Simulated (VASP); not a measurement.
# The crystal structure of NiSe

Sederholmite (NiSe) in the hexagonal space group P6₃/mmc, a = 3.648 Å and c = 5.109 Å. This is the relaxed structure, by PBEsol in VASP.

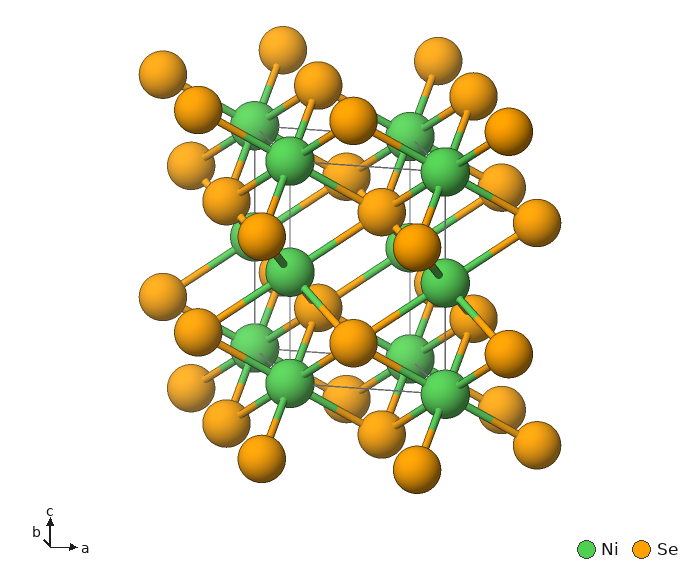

The frame is the conventional cell. Atoms beyond the cell are drawn where they complete the neighbours of those inside.

Each Ni has six Se neighbours, 2.46 Å away, at the corners of an octahedron. The NiSe₆ octahedra share faces, edges and corners with one another. Each Se is bound to six Ni. Taken together, the bonds run through the whole crystal in three dimensions.

The conventional cell holds 2 formula units in 58.9 Å³, which makes a density of 7.76 g/cm³.

Cost of the run (VASP, cell relaxation, PBEsol, spin-polarised, NiSe, 4 atoms, k-mesh 6×6×4, cutoff 450 eV): 21 s of wall time on 8 MPI ranks of AMD EPYC 9R14 (Zen 4), shared host.
